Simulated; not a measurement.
# SiC+ (doublet): correlated methods under varied settings

What do other methods and options give for SiC+ (doublet) at this geometry, and how long do they take?

The runs use an electronic-structure code, Gaussian basis; the settings change from run to run.

9 further runs of the same task are left out: 5 that didn't finish, 4 set aside as unsound or not needed.

### 1 What is computed

The geometry is a PBE0/def2-TZVP stationary point (not a proven minimum).

2 atoms, charge 1, spin multiplicity 2.

Atoms are counted from 1 here; the program's logs count them from 0.

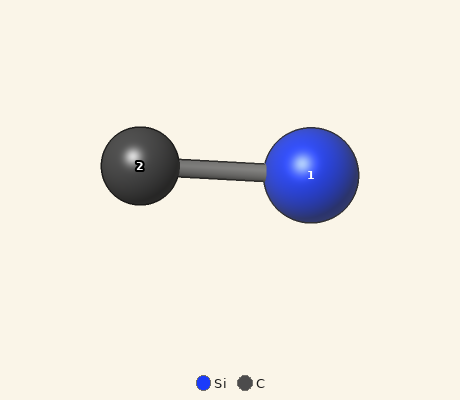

The geometry (silicon blue, carbon dark grey); atoms are numbered from 1 in the order of the file.

### 2 CISD/def2-mTZVP

in.yaml

```yaml
crystal:
  periodic: [false, false, false]
  atoms:
    - {symbol: Si, position_ang: [0.000000, 0.000000, 0.000000]}
    - {symbol: C, position_ang: [0.000000, 0.000000, 1.836500]}
basis:
  gaussian: {orbitals: def2-mTZVP}
total_charge: 1
magnetization: {spin_polarized: false, initial_magnetization: 1}
correlation: {active_space: {ras: {orbitals: [3, 1, 31], electrons: 7, max_holes: 2, max_particles: 2}, fixed_orbitals: true}}
scf: {lower_state_search: off}
output: {forces: true}
```

Launch:

```console
> dft run in.yaml --threads 1 --pin off --events-out ev --progress --plain --max-ram 2393MiB
```

What it wrote:

```text
Functional definition: HF
  name "HF"
  cite "Fock, Z. Phys. 61, 126 (1930) doi:10.1007/BF01340294"
  parent pbe
  exchange = exact_x
  correlation = 0
these checks for a lower state are left out or cut short: starts, cluster_reference, orbital_swaps, neighbouring_geometries, increment
354 factors; integrals over basis functions are off by at most 1.5e-3 eV
mean field evaluation 1: about -8872.2905 eV, gradient 3.3e1 eV
mean field evaluation 2: about -8872.2954 eV, gradient 3.3e1 eV
mean field evaluation 4: about -8876.4557 eV, gradient 3.7e0 eV
mean field evaluation 8: about -8876.8118 eV, gradient 1.7e-1 eV
mean field evaluation 16: about -8876.9557 eV, gradient 1.3e0 eV
mean field evaluation 32: about -8877.8702 eV, gradient 3.9e-1 eV
mean field -8878.24437219 eV, -326.2694627877 hartree, gradient 1.7e-6 eV, S^2 0.750000; 2 other end points of the search recorded, 0 dependent functions left out
reference -8878.24437219 eV, -326.2694627877 hartree; 10, 9 occupied and 31, 32 virtual orbitals, 354 factors
state -8882.50946693 eV, -326.4262021284 hartree
the calculation of the forces begins
Total energy: -8882.50946693 eV, -326.4262021284 hartree
Atom 0 at     0.000000     0.000000     0.000000 Å, force    -0.000000    -0.000000    -2.711613 eV/Å
Atom 1 at     0.000000     0.000000     1.836500 Å, force     0.000000     0.000000     2.711613 eV/Å
Dipole moment:    -0.000000     0.000000    -0.356780 e Å
Checks for a lower state left out: starts, cluster_reference, orbital_swaps, neighbouring_geometries, increment
```

It took 1.5 s on 1 thread of Arm Neoverse V1, shared host.

From the report: 7,115 determinants.

### 3 NEVPT2(7,6)/cc-pVDZ

in.yaml

```yaml
crystal:
  periodic: [false, false, false]
  atoms:
    - {symbol: Si, position_ang: [0.000000, 0.000000, 0.000000]}
    - {symbol: C, position_ang: [0.000000, 0.000000, 1.836500]}
basis:
  gaussian: {orbitals: cc-pVDZ, fitting: {mean_field: def2-universal-jkfit}}
total_charge: 1
magnetization: {spin_polarized: false, initial_magnetization: 1}
correlation: {method: sc_nevpt2, electrons: outside_noble_gas, active_space: {window: {electrons: 7, orbitals: 6}, states: [{multiplicity: 2, weights: [1, 1]}]}}
output: {forces: true}
```

Launched as before.

What it wrote:

```text
Functional definition: HF
  name "HF"
  cite "Fock, Z. Phys. 61, 126 (1930) doi:10.1007/BF01340294"
  parent pbe
  exchange = exact_x
  correlation = 0
203 factors; integrals over basis functions are off by at most 3.0e-2 eV
mean field evaluation 1: about -8872.9184 eV, gradient 2.9e1 eV
mean field evaluation 2: about -8868.8327 eV, gradient 4.0e1 eV
mean field evaluation 4: about -8876.6499 eV, gradient 2.1e0 eV
mean field evaluation 8: about -8876.7762 eV, gradient 3.8e-3 eV
mean field evaluation 16: about -8878.1353 eV, gradient 1.1e-1 eV
mean field evaluation 32: about -8876.3115 eV, gradient 5.6e0 eV
mean field evaluation 64: about -8878.0422 eV, gradient 6.1e-1 eV
mean field evaluation 96: about -8877.6237 eV, gradient 4.2e0 eV
mean field evaluation 128: about -8876.7762 eV, gradient 3.7e-6 eV
mean field -8878.13648973 eV, -326.2654981806 hartree, gradient 1.2e-6 eV, S^2 0.750000; 16 other end points of the search recorded, 0 dependent functions left out
reference -8878.13648973 eV, -326.2654981806 hartree; 10, 9 occupied and 22, 23 virtual orbitals, 203 factors
state -8879.60023990 eV, -326.3192900071 hartree
state -8879.18966437 eV, -326.3042016346 hartree
state -8879.60023990 eV, -326.3192900071 hartree; corrected -8881.82579844 eV, -326.4010777748 hartree
state -8879.18966437 eV, -326.3042016346 hartree; corrected -8881.49014202 eV, -326.3887426290 hartree
state -8879.32958907 eV, -326.3093437725 hartree
state -8879.18615031 eV, -326.3040724954 hartree
state -8879.32958907 eV, -326.3093437725 hartree; corrected -8881.99955063 eV, -326.4074630502 hartree
state -8879.18615031 eV, -326.3040724954 hartree; corrected -8882.01458675 eV, -326.4080156172 hartree
state -8879.32958907 eV, -326.3093437725 hartree; corrected -8881.99955063 eV, -326.4074630502 hartree
state -8879.18615031 eV, -326.3040724954 hartree; corrected -8882.01458675 eV, -326.4080156172 hartree
the orbitals are reached from a further start. From the first start the search ends at -8879.39488788 eV, -326.3117434594 hartree
the calculation of the forces begins
WARN: the results are in doubt because another end's mean lies 0.137 eV lower, and its corrected mean 0.349 eV higher
Total energy: -8882.00706869 eV, -326.4077393337 hartree
Atom 0 at     0.000000     0.000000     0.000000 Å, force    -0.000000    -0.000000     0.175908 eV/Å
Atom 1 at     0.000000     0.000000     1.836500 Å, force     0.000000     0.000000    -0.175908 eV/Å
Dipole moment:     0.000000     0.000000    -0.306222 e Å
In doubt: another end's mean lies 0.137 eV lower, and its corrected mean 0.349 eV higher
```

Wall time 2.7 s (1 thread of Arm Neoverse V1, shared host).

From the report: 76 determinants; active occupations (of the averaged states) 1.99, 1.88, 1.77, 0.66, 0.54, 0.16. The program marks this result as in doubt; its last lines say why.

### 4 CCSD/def2-mTZVP

in.yaml

```yaml
crystal:
  periodic: [false, false, false]
  atoms:
    - {symbol: Si, position_ang: [0.000000, 0.000000, 0.000000]}
    - {symbol: C, position_ang: [0.000000, 0.000000, 1.836500]}
basis:
  gaussian: {orbitals: def2-mTZVP, point_charges: [{charge: -1.00, position_ang: [3.565, -0.720, 0.698]}]}
total_charge: 1
magnetization: {spin_polarized: true, initial_magnetization: 1}
hamiltonian: {xc: {name: B3LYP}}
correlation: {method: ccsd, electrons: outside_noble_gas}
```

Same command.

What it wrote:

```text
Functional definition: B3LYP
  name "B3LYP"
  cite "Stephens, Devlin, Chabalowski & Frisch, J. Phys. Chem. 98, 11623 (1994) doi:10.1021/j100096a001"
  cite "Becke, Phys. Rev. A 38, 3098 (1988) doi:10.1103/PhysRevA.38.3098"
  cite "Lee, Yang & Parr, Phys. Rev. B 37, 785 (1988) doi:10.1103/PhysRevB.37.785"
  cite "Vosko, Wilk & Nusair, Can. J. Phys. 58, 1200 (1980) doi:10.1139/p80-159"
  parameter a0 = 0.2
  parameter ax = 0.72
  parameter ac = 0.81
  exchange = (1 - a0 - ax)*slater_x + ax*b88_x + a0*exact_x
  correlation = (1 - ac)*vwn_rpa_c + ac*lyp_c
354 factors; integrals over basis functions are off by at most 1.5e-3 eV
mean field evaluation 1: about -8878.8036 eV, gradient 5.9e1 eV
mean field evaluation 2: about -8878.8625 eV, gradient 5.9e1 eV
mean field evaluation 4: about -8899.2060 eV, gradient 1.9e1 eV
mean field evaluation 8: about -8902.5467 eV, gradient 9.7e-1 eV
mean field evaluation 16: about -8902.9381 eV, gradient 3.4e-1 eV
mean field evaluation 32: about -8903.6670 eV, gradient 5.0e-2 eV
mean field evaluation 64: about -8902.9520 eV, gradient 5.9e-1 eV
mean field evaluation 96: about -8903.5898 eV, gradient 3.8e-2 eV
mean field evaluation 128: about -8903.6694 eV, gradient 6.5e-2 eV
mean field evaluation 160: about -8903.6036 eV, gradient 6.2e-3 eV
mean field evaluation 192: about -8893.5952 eV, gradient 8.9e0 eV
mean field evaluation 224: about -8903.6720 eV, gradient 2.5e-1 eV
mean field evaluation 256: about -8903.6009 eV, gradient 2.7e-1 eV
mean field -8903.67535200 eV, -327.2040340581 hartree, gradient 3.0e-6 eV, S^2 1.729637; 14 other end points of the search recorded, 0 dependent functions left out
6 core orbitals not correlated: weight in the atoms' cores, before any rotation towards them, 1.000 or more for the frozen orbitals, at most 0.000 for the correlated occupied ones
reference -8883.05960700 eV, -326.4464194032 hartree; 4, 3 occupied and 31, 32 virtual orbitals, 354 factors
second order -3.51584217 eV of doubles, -0.26730889 eV of singles
cycle   1  -4.10881480 eV  change   -3.3e-1 eV  update   7.7e-2
cycle   2  -4.32423724 eV  change   -2.2e-1 eV  update   3.6e-2
cycle   3  -4.41924493 eV  change   -9.5e-2 eV  update   2.4e-2
cycle   4  -4.45336126 eV  change   -3.4e-2 eV  update   1.8e-2
cycle   5  -4.48373411 eV  change   -3.0e-2 eV  update   1.3e-2
cycle   6  -4.51319376 eV  change   -2.9e-2 eV  update   1.0e-2
cycle   7  -4.53134383 eV  change   -1.8e-2 eV  update   7.5e-3
cycle   8  -4.54285718 eV  change   -1.2e-2 eV  update   5.1e-3
cycle   9  -4.54506494 eV  change   -2.2e-3 eV  update   3.7e-3
cycle  10  -4.54680478 eV  change   -1.7e-3 eV  update   2.8e-3
cycle  11  -4.54757897 eV  change   -7.7e-4 eV  update   2.0e-3
cycle  12  -4.54778186 eV  change   -2.0e-4 eV  update   1.0e-3
cycle  13  -4.54736505 eV  change    4.2e-4 eV  update   6.0e-4
cycle  14  -4.54731163 eV  change    5.3e-5 eV  update   3.3e-4
cycle  15  -4.54725995 eV  change    5.2e-5 eV  update   2.2e-4
cycle  16  -4.54736522 eV  change   -1.1e-4 eV  update   1.7e-4
cycle  17  -4.54744033 eV  change   -7.5e-5 eV  update   1.3e-4
cycle  18  -4.54749695 eV  change   -5.7e-5 eV  update   9.4e-5
cycle  19  -4.54751388 eV  change   -1.7e-5 eV  update   6.3e-5
cycle  20  -4.54750980 eV  change    4.1e-6 eV  update   3.6e-5
cycle  21  -4.54750444 eV  change    5.4e-6 eV  update   2.4e-5
cycle  22  -4.54750234 eV  change    2.1e-6 eV  update   1.7e-5
cycle  23  -4.54748721 eV  change    1.5e-5 eV  update   1.0e-5
cycle  24  -4.54747345 eV  change    1.4e-5 eV  update   7.4e-6
cycle  25  -4.54745843 eV  change    1.5e-5 eV  update   4.6e-6
cycle  26  -4.54745295 eV  change    5.5e-6 eV  update   2.7e-6
cycle  27  -4.54744857 eV  change    4.4e-6 eV  update   1.8e-6
cycle  28  -4.54744690 eV  change    1.7e-6 eV  update   1.2e-6
WARN: the results are in doubt because among natural orbitals full CI differs from the method by +0.831 eV
Total energy: -8887.60705390 eV, -326.6135349943 hartree
In doubt: among natural orbitals full CI differs from the method by +0.831 eV
```

It took 13 s on 1 thread of Arm Neoverse V1, shared host.

From the report: ⟨S²⟩ of the determinant 1.730 (pure doublet: 0.75); correlation -4.5474 eV; T1 0.031; largest double amplitude 0.15. The determinant is far from a pure spin state, so its energy mixes those of several spin states (harmless only where they are near-degenerate, as at dissociation). The orbitals are Kohn-Sham ones, so correlation energy and T1 don't compare with those on Hartree-Fock orbitals. The program marks this result as in doubt; its last lines say why.

### 5 NEVPT4(SD)(7,7)/6-31G

in.yaml

```yaml
crystal:
  periodic: [false, false, false]
  atoms:
    - {symbol: Si, position_ang: [0.000000, 0.000000, 0.000000]}
    - {symbol: C, position_ang: [0.000000, 0.000000, 1.836500]}
basis:
  gaussian: {orbitals: 6-31G, point_charges: [{charge: 0.50, position_ang: [2.758, -0.788, 0.824]}]}
total_charge: 1
magnetization: {spin_polarized: false, initial_magnetization: 1}
correlation: {method: fic_nevpt4_sd, electrons: valence, active_space: {window: {electrons: 7, orbitals: 7}}}
```

Same command.

What it wrote:

```text
Functional definition: HF
  name "HF"
  cite "Fock, Z. Phys. 61, 126 (1930) doi:10.1007/BF01340294"
  parent pbe
  exchange = exact_x
  correlation = 0
267 factors; integrals over basis functions are off by at most 1.1e-4 eV
mean field evaluation 1: about -8869.9541 eV, gradient 2.7e1 eV
mean field evaluation 2: about -8870.0029 eV, gradient 2.7e1 eV
mean field evaluation 4: about -8873.0315 eV, gradient 2.7e0 eV
mean field evaluation 8: about -8873.3788 eV, gradient 8.3e-1 eV
mean field evaluation 16: about -8873.8646 eV, gradient 4.9e-1 eV
mean field evaluation 32: about -8868.4774 eV, gradient 2.8e1 eV
mean field evaluation 64: about -8874.1824 eV, gradient 4.4e-1 eV
mean field evaluation 96: about -8873.8714 eV, gradient 1.7e-3 eV
mean field evaluation 128: about -8874.1804 eV, gradient 1.8e-1 eV
mean field evaluation 160: about -8873.8690 eV, gradient 6.1e-1 eV
mean field evaluation 192: about -8873.1800 eV, gradient 2.5e-6 eV
mean field -8874.18718693 eV, -326.1203639795 hartree, gradient 2.3e-6 eV, S^2 0.750000; 16 other end points of the search recorded, 0 dependent functions left out
reference -8874.18718693 eV, -326.1203639795 hartree; 10, 9 occupied and 12, 13 virtual orbitals, 267 factors
state -8876.87207271 eV, -326.2190317119 hartree
state -8876.87207271 eV, -326.2190317119 hartree; corrected -8878.07258974 eV, -326.2631498991 hartree
Total energy: -8878.07258974 eV, -326.2631498991 hartree
```

Run time: 5.5 s. Hardware: 1 thread of Arm Neoverse V1, shared host.

From the report: 1,225 determinants; active occupations 1.99, 1.81, 1.79, 0.96, 0.20, 0.18, 0.06.

### 6 BCCD(T) on ROHF/aug-cc-pVDZ

in.yaml

```yaml
crystal:
  periodic: [false, false, false]
  atoms:
    - {symbol: Si, position_ang: [0.000000, 0.000000, 0.000000]}
    - {symbol: C, position_ang: [0.000000, 0.000000, 1.836500]}
basis:
  gaussian: {orbitals: aug-cc-pVDZ, point_charges: [{charge: -0.50, position_ang: [3.711, -0.696, 0.880]}]}
total_charge: 1
magnetization: {spin_polarized: false, initial_magnetization: 1}
correlation: {method: bccd_t, electrons: outside_noble_gas}
output: {forces: true}
```

The command is unchanged.

What it wrote:

```text
Functional definition: HF
  name "HF"
  cite "Fock, Z. Phys. 61, 126 (1930) doi:10.1007/BF01340294"
  parent pbe
  exchange = exact_x
  correlation = 0
520 factors; integrals over basis functions are off by at most 5.9e-4 eV
mean field evaluation 1: about -8874.1441 eV, gradient 3.2e1 eV
mean field evaluation 2: about -8874.1443 eV, gradient 3.2e1 eV
mean field evaluation 4: about -8878.3600 eV, gradient 3.8e0 eV
mean field evaluation 8: about -8878.8761 eV, gradient 1.2e0 eV
mean field evaluation 16: about -8879.8454 eV, gradient 1.1e-1 eV
mean field evaluation 32: about -8878.7220 eV, gradient 1.7e0 eV
mean field evaluation 64: about -8880.2629 eV, gradient 5.9e-2 eV
mean field evaluation 96: about -8880.1655 eV, gradient 1.2e-2 eV
mean field evaluation 128: about -8880.1656 eV, gradient 1.9e-4 eV
mean field evaluation 160: about -8879.8349 eV, gradient 5.2e-1 eV
mean field evaluation 192: about -8879.6437 eV, gradient 1.0e-3 eV
mean field evaluation 224: about -8880.1655 eV, gradient 9.1e-3 eV
mean field evaluation 256: about -8874.9086 eV, gradient 8.2e-1 eV
mean field evaluation 288: about -8878.5836 eV, gradient 9.1e-2 eV
mean field evaluation 320: about -8874.9179 eV, gradient 2.1e0 eV
mean field evaluation 352: about -8880.2544 eV, gradient 2.2e-1 eV
mean field evaluation 384: about -8880.1656 eV, gradient 3.6e-3 eV
mean field evaluation 416: about -8877.5090 eV, gradient 2.0e1 eV
mean field evaluation 448: about -8874.4948 eV, gradient 3.2e0 eV
mean field evaluation 480: about -8874.8894 eV, gradient 1.9e0 eV
mean field evaluation 512: about -8878.5856 eV, gradient 1.3e-1 eV
mean field evaluation 544: about -8874.0316 eV, gradient 1.1e0 eV
mean field evaluation 576: about -8871.8061 eV, gradient 2.0e0 eV
mean field evaluation 608: about -8880.1655 eV, gradient 7.5e-3 eV
mean field evaluation 640: about -8879.6437 eV, gradient 3.1e-3 eV
mean field evaluation 672: about -8874.0490 eV, gradient 3.9e-4 eV
mean field evaluation 704: about -8875.8140 eV, gradient 7.0e0 eV
mean field evaluation 736: about -8874.0493 eV, gradient 2.0e-1 eV
mean field evaluation 768: about -8874.3187 eV, gradient 1.1e0 eV
mean field evaluation 800: about -8880.2630 eV, gradient 8.3e-2 eV
mean field evaluation 832: about -8877.0664 eV, gradient 1.7e1 eV
mean field evaluation 864: about -8870.1340 eV, gradient 9.0e-4 eV
mean field evaluation 896: about -8875.3637 eV, gradient 9.2e-2 eV
mean field evaluation 928: about -8874.3776 eV, gradient 1.7e1 eV
mean field evaluation 960: about -8878.5845 eV, gradient 9.3e-2 eV
mean field evaluation 992: about -8878.6997 eV, gradient 4.4e-1 eV
mean field evaluation 1024: about -8880.1647 eV, gradient 5.4e-2 eV
mean field -8880.26312517 eV, -326.3436505914 hartree, gradient 1.8e-6 eV, S^2 0.750000; 18 other end points of the search recorded, 0 dependent functions left out
mean field evaluation 1056: about -8880.3007 eV, gradient 4.4e-1 eV
mean field evaluation 1088: about -8880.3066 eV, gradient 2.6e-1 eV
mean field evaluation 1120: about -8881.2665 eV, gradient 1.1e0 eV
mean field evaluation 1152: about -8878.7519 eV, gradient 7.3e-1 eV
mean field evaluation 1184: about -8878.4174 eV, gradient 2.3e0 eV
mean field evaluation 1216: about -8878.7083 eV, gradient 7.6e-1 eV
mean field evaluation 1248: about -8881.4380 eV, gradient 1.2e-2 eV
mean field evaluation 1280: about -8881.2178 eV, gradient 7.0e-2 eV
mean field evaluation 1312: about -8881.4060 eV, gradient 3.2e-1 eV
mean field evaluation 1344: about -8881.4162 eV, gradient 2.1e-1 eV
mean field evaluation 1376: about -8878.5296 eV, gradient 6.0e0 eV
mean field evaluation 1408: about -8881.4353 eV, gradient 2.1e-1 eV
determinant -8880.26312517 eV, -326.3436505914 hartree, with singles and doubles -8884.86468496 eV, -326.5127547947 hartree
determinant -8880.16555092 eV, -326.3400648040 hartree, with singles and doubles -8884.77239053 eV, -326.5093630369 hartree
determinant -8879.84513303 eV, -326.3282896635 hartree, with singles and doubles -8884.84994472 eV, -326.5122131007 hartree
determinant -8879.64366714 eV, -326.3208859289 hartree, with singles and doubles -8884.65646237 eV, -326.5051027558 hartree
determinant -8878.70268358 eV, -326.2863054208 hartree, with singles and doubles -8884.54948465 eV, -326.5011713968 hartree
determinant -8878.58360251 eV, -326.2819292722 hartree, with singles and doubles -8884.44253576 eV, -326.4972410976 hartree
determinant -8880.26312517 eV, -326.3436505914 hartree, with singles and doubles -8884.80144387 eV, -326.5104307273 hartree
determinant -8880.16555092 eV, -326.3400648040 hartree, with singles and doubles -8884.79046048 eV, -326.5100270953 hartree
determinant -8879.84513303 eV, -326.3282896635 hartree, with singles and doubles -8884.84926556 eV, -326.5121881423 hartree
determinant -8879.64366714 eV, -326.3208859289 hartree, with singles and doubles -8884.63640311 eV, -326.5043655916 hartree
determinant -8878.70268358 eV, -326.2863054208 hartree, with singles and doubles -8884.54584632 eV, -326.5010376908 hartree
determinant -8878.58360251 eV, -326.2819292722 hartree, with singles and doubles -8884.44037899 eV, -326.4971618378 hartree
mean field evaluation 1440: about -8879.8451 eV, gradient 8.3e-6 eV
unrestricted determinant -8881.43807415 eV, -326.3868291701 hartree, S^2 1.8740
6 core orbitals not correlated: weight in the atoms' cores, before any rotation towards them, 1.000 or more for the frozen orbitals, at most 0.000 for the correlated occupied ones
reference -8879.84513303 eV, -326.3282896635 hartree; 4, 3 occupied and 40, 41 virtual orbitals, 520 factors
second order -3.75610372 eV of doubles, -0.08541733 eV of singles
cycle   1  -4.99905744 eV  change    5.1e-3 eV  update   2.2e-2
cycle   2  -5.00077035 eV  change   -1.7e-3 eV  update   7.5e-3
cycle   3  -4.99083731 eV  change    9.9e-3 eV  update   5.1e-3
cycle   4  -4.98903856 eV  change    1.8e-3 eV  update   3.0e-3
cycle   5  -4.98974395 eV  change   -7.1e-4 eV  update   1.7e-3
cycle   6  -4.98952819 eV  change    2.2e-4 eV  update   1.0e-3
cycle   7  -4.98905168 eV  change    4.8e-4 eV  update   6.0e-4
cycle   8  -4.98872654 eV  change    3.3e-4 eV  update   4.1e-4
cycle   9  -4.98844101 eV  change    2.9e-4 eV  update   3.0e-4
cycle  10  -4.98830824 eV  change    1.3e-4 eV  update   2.3e-4
cycle  11  -4.98827702 eV  change    3.1e-5 eV  update   1.9e-4
cycle  12  -4.98825888 eV  change    1.8e-5 eV  update   1.8e-4
cycle  13  -4.98823481 eV  change    2.4e-5 eV  update   1.7e-4
cycle  14  -4.98815861 eV  change    7.6e-5 eV  update   1.5e-4
cycle  15  -4.98810695 eV  change    5.2e-5 eV  update   1.2e-4
cycle  16  -4.98803116 eV  change    7.6e-5 eV  update   7.9e-5
cycle  17  -4.98799757 eV  change    3.4e-5 eV  update   5.0e-5
cycle  18  -4.98797557 eV  change    2.2e-5 eV  update   3.2e-5
cycle  19  -4.98796932 eV  change    6.3e-6 eV  update   2.4e-5
cycle  20  -4.98797634 eV  change   -7.0e-6 eV  update   2.0e-5
cycle  21  -4.98797695 eV  change   -6.1e-7 eV  update   2.0e-5
cycle  22  -4.98797405 eV  change    2.9e-6 eV  update   2.0e-5
cycle  23  -4.98797338 eV  change    6.8e-7 eV  update   1.8e-5
cycle  24  -4.98797418 eV  change   -8.0e-7 eV  update   1.5e-5
cycle  25  -4.98797597 eV  change   -1.8e-6 eV  update   1.0e-5
cycle  26  -4.98798009 eV  change   -4.1e-6 eV  update   5.1e-6
cycle  27  -4.98798230 eV  change   -2.2e-6 eV  update   3.5e-6
cycle  28  -4.98798490 eV  change   -2.6e-6 eV  update   2.2e-6
cycle  29  -4.98798558 eV  change   -6.8e-7 eV  update   1.2e-6
cycle  30  -4.98798640 eV  change   -8.2e-7 eV  update   7.0e-7
perturbative correction -0.27719147 eV, -0.0101865987 hartree
the calculation of the forces begins
Total energy: -8885.11031090 eV, -326.5217813814 hartree
Atom 0 at     0.000000     0.000000     0.000000 Å, force     0.431375    -0.080904    -1.065644 eV/Å
Atom 1 at     0.000000     0.000000     1.836500 Å, force     0.113507    -0.021289     1.138681 eV/Å
Dipole moment:     0.148281    -0.027810    -0.186914 e Å
```

Run time: 24 s. Hardware: 1 thread of Arm Neoverse V1, shared host.

From the report: correlation -5.2652 eV; largest double amplitude 0.13.

[end of part 1 of 2]
